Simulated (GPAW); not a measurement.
**CaS (Oldhamite): G0W0 on several meshes in GPAW**

Wanted: mesh dependence and cost of G0W0 for CaS (Oldhamite).

Calculated with GPAW 26.7.0; LDA and many-body steps on it, plane waves.

The database entry behind the starting cell differs from later determinations by our own check (0.1 to 0.3 % short, probably kX units), so it need not match the best structure at ambient conditions.

## (1) The starting structure

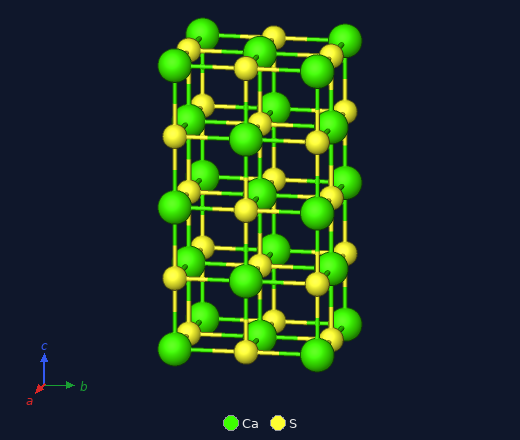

The starting structure, seen slightly off an axis (calcium green, sulfur yellow). 1×1×2 cells are drawn. This picture shows the conventional cell, with its axes. Some periodic images of atoms are drawn too.

Structure file:

```
Ca S
1.0
     0.00000    2.84300    2.84300
     2.84300    0.00000    2.84300
     2.84300    2.84300    0.00000
Ca S
1 1
Direct
  0.00000 0.00000 0.00000
  0.50000 0.50000 0.50000
```

The cell and positions come from the Crystallography Open Database and are kept as given unless a step says otherwise.

## (2) Empty states on the mesh, 4×4×4 mesh, 422 bands

This step: GPAW 26.7.0; DFT, LDA, plane waves, PAW.

The sums over transitions need many empty states on a uniform mesh; this step solves for them.

run.py reads:

```python
import json
import numpy as np
from gpaw.mpi import world
from gpaw import GPAW

calc = GPAW('gs.gpw').fixed_density(kpts={'size': (4, 4, 4), 'gamma': True},
    parallel={'domain': 1, 'band': 1},
    txt='nscf.txt')
calc.diagonalize_full_hamiltonian(nbands=422)
calc.write('full.gpw', mode='all')
res = {}
kpts = calc.get_ibz_k_points()
res['kpts'] = kpts
res['eigenvalues'] = [calc.get_eigenvalues(kpt=k) for k in range(len(kpts))]
res['n_electrons'] = calc.get_number_of_electrons()

if world.rank == 0:
    with open('result.json', 'w') as f:
        json.dump(res, f, default=lambda x: x.tolist())
```

Run with:

```sh
> mpirun -n 4 gpaw python run.py
```

Numbers of over 12 decimals in the logs are rounded to 6 here.

The log of the run:

```text
Diagonalizing LCAO Hamiltonian
Converting LCAO to pw mode
convergence criteria:
- Maximum integral of absolute [eigenst]ate change: 4e-08 eV^2 / valence electron
maximum number of iterations: 100

SCF iterations
|iter     |     time |      energy | eigst |  dens |
|iter:   1|  |             | +2.08 |       |
|iter:   2|  |             | +0.73 |       |
|iter:   3|  |             | +0.03 |       |
[...]
|iter:  10|  |             | -6.26 |       |
|iter:  11|  |             | -7.11 |       |
|iter:  12|  |             | -7.71c|       |
SCF steps: 12
  __  _  _
 | _ |_)|_||  |
 |__||  | ||/\| - 26.7.0

Input parameters:
  mode=PW(ecut=450.000000),
  convergence={'density': 1e-06, 'bands': -3},
  gpts=array([20, 20, 20]),
  kpts=MonkhorstPack(size=(4, 4, 4), gamma=True),
  maxiter=100,
  nbands=15,
  occupations=Occupations(name='fermi-dirac', width=0.001, fixmagmom=False),
  parallel={'domain': 1, 'band': 1},
  xc=XC(name='LDA')
Matrix size: 998x998
# Writing to full.gpw (mode='all')
  [... matrices ...]

timing:  # [seconds]
  Total: 2.358  # ━━━━━━━━━━━━━━━━━━━━━━━━━━━━━━━━━━━━━━━━━━━━━━━━━━━━━━━━━━━
```

The job ended after 5.2 s (4 MPI ranks of Arm Neoverse V2, shared host; peak memory 0.94 GiB; 21 s of CPU time).

Numbers from this step:

```
gap                                                           : 2.164 eV
k of the valence top                                          : 0, 0, 0
k of the conduction bottom                                    : 0.5, 0.5, 0
least direct gap                                              : 2.991 eV
k points computed                                             : 8
lowest point of the top converged band, above the valence top : 239.9702 eV
```

On this mesh the gap is 2.164 eV.

## (3) 4×4×4

G0W0 replaces the xc potential by the self-energy, built once from these orbitals. Only a window of levels is corrected, while the sums run over the empty bands that the input names.

This step: G0W0 on LDA, plane waves, PAW.

run.py reads:

```python
import json
import numpy as np
from gpaw.mpi import world
from gpaw.response.g0w0 import G0W0

gw = G0W0('full.gpw',
    filename='gw',
    kpts=[0, 5],
    bands=(6, 10),
    ecut=75,
    nbands=67,
    integrate_gamma='WS',
    ppa=True)
gw.calculate()
res = {mode: {k: v for k, v in r.items() if k != 'sigma_eskwn'}
       for mode, r in gw.all_results.items()}

if world.rank == 0:
    with open('result.json', 'w') as f:
        json.dump(res, f, default=lambda x: x.tolist())
```

Run with:

```sh
> mpirun -n 4 gpaw python run.py
```

The log of the run:

```text
Using integrator: PointIntegrator
FrequencyGridDescriptor(from 0.000+0.000j to 0.000+27.211j eV, 2 points)
Nonperiodic BCs:  [False False False]
Using integrator: PointIntegrator
FrequencyGridDescriptor(from 0.000+0.000j to 0.000+27.211j eV, 2 points)
Nonperiodic BCs:  [False False False]
  ___  _ _ _
 |   || | | |
 | | || | | |
 |__ ||_____|
 |___|

BZ k-points: Symmetries present (total): 48

  [... matrices ...]
64 k-points: 4 x 4 x 4 Monkhorst-Pack grid + [1/8,1/8,1/8]
8 k-points in the irreducible part of the Brillouin zone
       k-points in crystal coordinates                weights
   0:     0.00000000    0.00000000    0.00000000          1/64
   1:     0.25000000    0.25000000    0.00000000          6/64
   2:     0.25000000    0.25000000    0.25000000          8/64
   3:     0.50000000    0.25000000   -0.25000000          6/64
   4:     0.50000000    0.25000000    0.25000000         12/64
   5:     0.50000000    0.50000000    0.00000000          3/64
   6:     0.50000000    0.50000000    0.25000000         24/64
   7:     0.50000000    0.50000000    0.50000000          4/64

Distributing spins, k-points and bands (1 x 2 x 4) over 4 processes
Number of blocks: 1

Quasi particle states:
k-points (IBZ indices): [0, 5]
Band range: (6, 10)
  [... matrices ...]
Computational parameters:
Plane wave cut-off: 75 eV
Number of bands: 67
Coulomb cutoff: None
Broadening: 0.1 eV

fxc modes: GW
Kernel: RPA
Using Godby-Needs plasmon-pole approximation:
  Fitting energy: i*E0, E0 = 1.000 Hartree
Summing all q:

Calculating screened Coulomb potential
No Coulomb truncation
FrequencyGridDescriptor(from 0.000+0.000j to 0.000+27.211j eV, 2 points)
Removing empty qpoint cache files...

Calculating chi0 body with:
    Ground state adapter containing:
    Number of spins: 1
    Number of kpoints: 64
    Number of irreducible kpoints: 8
    Number of completely occupied states: 8
    Number of partially occupied states: 8
    Occupied states memory: 0.9765625 M / cpu

    Linear response parametrization:
    q_c: [0.0, 0.0, 0.0]
    Number of frequency points: 2
    Planewave cutoff: 75.0
    Number of bands: 67
    Number of planewaves: 65
    Broadening (eta): 1e-06
    comm.size: 4
    kncomm.size: 4
    blockcomm.size: 1

    Memory estimate of potentially large arrays:
        chi0_wGG: 0.128937 M / cpu
Integrating chi0 body.

Symmetries of q_c:
    Direct symmetries (Uq -> q): 48
    Indirect symmetries (TUq -> q): 0
In total 48 allowed symmetries.

  [... matrices ...]
8 groups of equivalent kpoints. 87.5% reduction.

Integral kind: response function
Integrating chi0 head and wings.

Symmetries of q_c:
    Direct symmetries (Uq -> q): 48
    Indirect symmetries (TUq -> q): 0
In total 48 allowed symmetries.

  [... matrices ...]
8 groups of equivalent kpoints. 87.5% reduction.

Integral kind: response function wings

Calculating chi0 body with:
    Ground state adapter containing:
    Number of spins: 1
    Number of kpoints: 64
    Number of irreducible kpoints: 8
    Number of completely occupied states: 8
    Number of partially occupied states: 8
    Occupied states memory: 0.9765625 M / cpu

    Linear response parametrization:
[... the further q-points ...]

Results:
f:      Occupation numbers
eps:     KS-eigenvalues [eV]
vxc:     KS vxc [eV]
exx:     Exact exchange [eV]
sigma:   Self-energies [eV]
dsigma:  Self-energy derivatives
Z:       Renormalization factors
qp:      QP-energies [eV]

k-point 0 (0): (0.000, 0.000, 0.000)                GW
band       f     eps     vxc     exx   sigma  dsigma       Z      qp
                                                                   GW
   6   1.000   4.006 -15.356 -18.073   2.063  -0.267   0.789   3.490
   7   1.000   4.006 -15.356 -18.073   2.063  -0.267   0.789   3.490
   8   0.000   7.909 -11.714  -6.876  -3.847  -0.216   0.822   8.723
   9   0.000   7.982 -13.344  -6.754  -4.295  -0.227   0.815   9.851

k-point 1 (5): (0.500, 0.500, 0.000)                GW
band       f     eps     vxc     exx   sigma  dsigma       Z      qp
                                                                   GW
   6   1.000   3.179 -14.695 -17.791   2.283  -0.273   0.786   2.542
   7   1.000   3.179 -14.695 -17.791   2.283  -0.273   0.786   2.541
   8   0.000   6.170 -11.115  -5.825  -3.725  -0.216   0.822   7.457
   9   0.000   9.458 -16.464  -8.969  -4.394  -0.232   0.811  11.975
```

It took 7.8 s on 4 MPI ranks; peak memory 0.96 GiB; 31 s of CPU time.

Numbers from this step:

```yaml
g0w0_gap_on_the_points_computed: 3.967 eV
least_direct_g0w0_gap_on_the_computed_points: 4.915 eV
z_at_the_valence_top: 0.7890
z_at_the_conduction_bottom: 0.8223
starting_gap_on_the_mesh: 2.164 eV
k_of_the_valence_top: 0, 0, 0
k_of_the_conduction_bottom: 0.5, 0.5, 0
```

The gap on the mesh goes from 2.16 eV to 3.97 eV, a correction of +1.80 eV.

## (4) Empty states on the mesh, 6×6×6 mesh, 77 bands

This step: DFT, LDA, plane waves, PAW.

run.py reads:

```python
import json
import numpy as np
from gpaw.mpi import world
from gpaw import GPAW

calc = GPAW('gs.gpw').fixed_density(kpts={'size': (6, 6, 6), 'gamma': True},
    parallel={'domain': 1, 'band': 1},
    txt='nscf.txt')
calc.diagonalize_full_hamiltonian(nbands=77)
calc.write('full.gpw', mode='all')
res = {}
kpts = calc.get_ibz_k_points()
res['kpts'] = kpts
res['eigenvalues'] = [calc.get_eigenvalues(kpt=k) for k in range(len(kpts))]
res['n_electrons'] = calc.get_number_of_electrons()

if world.rank == 0:
    with open('result.json', 'w') as f:
        json.dump(res, f, default=lambda x: x.tolist())
```

Run with:

```sh
> mpirun -n 4 gpaw python run.py
```

The log of the run:

```text
Diagonalizing LCAO Hamiltonian
Converting LCAO to pw mode
convergence criteria:
- Maximum integral of absolute [eigenst]ate change: 4e-08 eV^2 / valence electron
maximum number of iterations: 100

SCF iterations
|iter     |     time |      energy | eigst |  dens |
|iter:   1|  |             | +2.05 |       |
|iter:   2|  |             | +0.68 |       |
|iter:   3|  |             | +0.14 |       |
[...]
|iter:  10|  |             | -6.02 |       |
|iter:  11|  |             | -6.92 |       |
|iter:  12|  |             | -7.79c|       |
SCF steps: 12
  __  _  _
 | _ |_)|_||  |
 |__||  | ||/\| - 26.7.0

Input parameters:
  mode=PW(ecut=450.000000),
  convergence={'density': 1e-06, 'bands': -3},
  gpts=array([20, 20, 20]),
  kpts=MonkhorstPack(size=(6, 6, 6), gamma=True),
  maxiter=100,
  nbands=15,
  occupations=Occupations(name='fermi-dirac', width=0.001, fixmagmom=False),
  parallel={'domain': 1, 'band': 1},
  xc=XC(name='LDA')
Matrix size: 991x991
# Writing to full.gpw (mode='all')
  [... matrices ...]

timing:  # [seconds]
  Total: 3.477  # ━━━━━━━━━━━━━━━━━━━━━━━━━━━━━━━━━━━━━━━━━━━━━━━━━━━━━━━━━━━
```

It took 6.6 s on 4 MPI ranks; peak memory 0.94 GiB; 26 s of CPU time.

This step gave:

```yaml
gap: 2.164 eV
k_of_the_valence_top: 0, 0, 0
k_of_the_conduction_bottom: 0.5, 0.5, 0
least_direct_gap: 2.991 eV
k_points_computed: 16
lowest_point_of_the_top_converged_band_above_the_valence_top: 66.1980 eV
```

On this mesh the gap is 2.164 eV.

## (5) 6×6×6

This step: G0W0 on LDA, plane waves, PAW.

run.py reads:

```python
import json
import numpy as np
from gpaw.mpi import world
from gpaw.response.g0w0 import G0W0

gw = G0W0('full.gpw',
    filename='gw',
    kpts=[0, 12],
    bands=(6, 10),
    ecut=75,
    nbands=67,
    integrate_gamma='WS',
    ppa=True)
gw.calculate()
res = {mode: {k: v for k, v in r.items() if k != 'sigma_eskwn'}
       for mode, r in gw.all_results.items()}

if world.rank == 0:
    with open('result.json', 'w') as f:
        json.dump(res, f, default=lambda x: x.tolist())
```

Run with:

```sh
> mpirun -n 4 gpaw python run.py
```

The log of the run:

```text
Using integrator: PointIntegrator
FrequencyGridDescriptor(from 0.000+0.000j to 0.000+27.211j eV, 2 points)
Nonperiodic BCs:  [False False False]
Using integrator: PointIntegrator
FrequencyGridDescriptor(from 0.000+0.000j to 0.000+27.211j eV, 2 points)
Nonperiodic BCs:  [False False False]
  ___  _ _ _
 |   || | | |
 | | || | | |
 |__ ||_____|
 |___|

BZ k-points: Symmetries present (total): 48

  [... matrices ...]
216 k-points: 6 x 6 x 6 Monkhorst-Pack grid + [1/12,1/12,1/12]
16 k-points in the irreducible part of the Brillouin zone
       k-points in crystal coordinates                weights
   0:     0.00000000    0.00000000    0.00000000          1/216
   1:     0.16666667    0.16666667    0.00000000          6/216
   2:     0.16666667    0.16666667    0.16666667          8/216
[...]
9:     0.50000000    0.33333333   -0.16666667         12/216
          ...
  15:     0.50000000    0.50000000    0.50000000          4/216

Distributing spins, k-points and bands (1 x 2 x 4) over 4 processes
Number of blocks: 1

Quasi particle states:
k-points (IBZ indices): [0, 12]
Band range: (6, 10)
  [... matrices ...]
Computational parameters:
Plane wave cut-off: 75 eV
Number of bands: 67
Coulomb cutoff: None
Broadening: 0.1 eV

fxc modes: GW
Kernel: RPA
Using Godby-Needs plasmon-pole approximation:
  Fitting energy: i*E0, E0 = 1.000 Hartree
Summing all q:

Calculating screened Coulomb potential
No Coulomb truncation
FrequencyGridDescriptor(from 0.000+0.000j to 0.000+27.211j eV, 2 points)
Removing empty qpoint cache files...

Calculating chi0 body with:
    Ground state adapter containing:
    Number of spins: 1
    Number of kpoints: 216
    Number of irreducible kpoints: 16
    Number of completely occupied states: 8
[...]
q_c: [1.3877787807814457e-17, 1.3877787807814457e-17, 1.3877787807814457e-17]
    Number of frequency points: 2
    Planewave cutoff: 75.0
    Number of bands: 67
    Number of planewaves: 65
    Broadening (eta): 1e-06
    comm.size: 4
    kncomm.size: 4
    blockcomm.size: 1

    Memory estimate of potentially large arrays:
        chi0_wGG: 0.128937 M / cpu
Integrating chi0 body.

Symmetries of q_c:
    Direct symmetries (Uq -> q): 48
    Indirect symmetries (TUq -> q): 0
In total 48 allowed symmetries.

  [... matrices ...]
16 groups of equivalent kpoints. 92.592593% reduction.

Integral kind: response function
Integrating chi0 head and wings.

Symmetries of q_c:
    Direct symmetries (Uq -> q): 48
    Indirect symmetries (TUq -> q): 0
In total 48 allowed symmetries.

  [... matrices ...]
16 groups of equivalent kpoints. 92.592593% reduction.

Integral kind: response function wings

Calculating chi0 body with:
    Ground state adapter containing:
    Number of spins: 1
    Number of kpoints: 216
    Number of irreducible kpoints: 16
    Number of completely occupied states: 8
    Number of partially occupied states: 8
[... the further q-points ...]

Results:
f:      Occupation numbers
eps:     KS-eigenvalues [eV]
vxc:     KS vxc [eV]
exx:     Exact exchange [eV]
sigma:   Self-energies [eV]
dsigma:  Self-energy derivatives
Z:       Renormalization factors
qp:      QP-energies [eV]

k-point 0 (0): (0.000, 0.000, 0.000)                GW
band       f     eps     vxc     exx   sigma  dsigma       Z      qp
                                                                   GW
   6   1.000   4.006 -15.356 -18.011   2.006  -0.268   0.789   3.494
   7   1.000   4.006 -15.356 -18.011   2.006  -0.268   0.789   3.494
   8   0.000   7.909 -11.714  -6.936  -3.791  -0.214   0.823   8.721
[...]
k-point 1 (12): (0.500, 0.500, 0.000)                GW
band       f     eps     vxc     exx   sigma  dsigma       Z      qp
                                                                   GW
[...]
8   0.000   6.170 -11.115  -5.877  -3.675  -0.215   0.823   7.457
   9   0.000   9.458 -16.464  -8.967  -4.393  -0.232   0.812  11.978
```

Run time: 25 s. Hardware: 4 MPI ranks; peak memory 1.2 GiB.

This step gave:

- G0W0 gap on the points computed: 3.964 eV
- least direct G0W0 gap on the computed points: 4.914 eV
- Z at the valence top: 0.7886
- Z at the conduction bottom: 0.8231
- starting gap on the mesh: 2.164 eV
- k of the valence top: 0, 0, 0
- k of the conduction bottom: 0.5, 0.5, 0

Against G0W0 in GPAW (4×4×4 mesh, 67 bands, screening to 75 eV, Godby-Needs plasmon pole), the gap moves by −0.004 eV.

## (6) Side by side

Times are wall times on 4 MPI ranks of Arm Neoverse V2, shared host, good to a factor of about two.

| run | mesh | bands | screening cutoff (eV) | DFT gap (eV) | gap on the mesh (eV) | direct (eV) | time |
| --- | --- | --- | --- | --- | --- | --- | --- |
| 4×4×4 | 4×4×4 | 67 | 75 | 2.164 | 3.967 | 4.915 | 7.8 s |
| 6×6×6 | 6×6×6 | 67 | 75 | 2.164 | 3.964 | 4.914 | 25 s |

## (7) Summary of results

- 4×4×4: 3.967 eV
- 6×6×6: 3.964 eV
- known limits: not at the basis limit; coarse k mesh

**Reading.** 6×6×6: −0.004 eV against 4×4×4. Bands and cutoff are finite, so the gap is not at the basis limit. The miss can reach some tenths of an eV and take either sign; the mesh is an error of its own. These stock PAW sets were not made for GW. In the G0W0 runs levels were corrected at 2 k points alone, so a gap called «on the mesh» is the least over those, and an edge elsewhere would be missed. The 4×4×4 mesh is coarse for this cell, which bears on the long-range parts of exchange and screening.

[Paths, hosts, dates, memory and timing lines, banners, echoed tables and standing remarks are left out of the program output.]

[Logs are printed without paths, hosts, clocks, repeated set-up lines and the standing remarks that a program may print on its own settings, such as how far it seeks lower states.]

[Runs of the session that timed out or met a known fault of the program may be left out.]

[Hosts, paths, dates, database ids (printed as entryN), source tags and the programs' standing remarks are cut or masked in the printed files.]
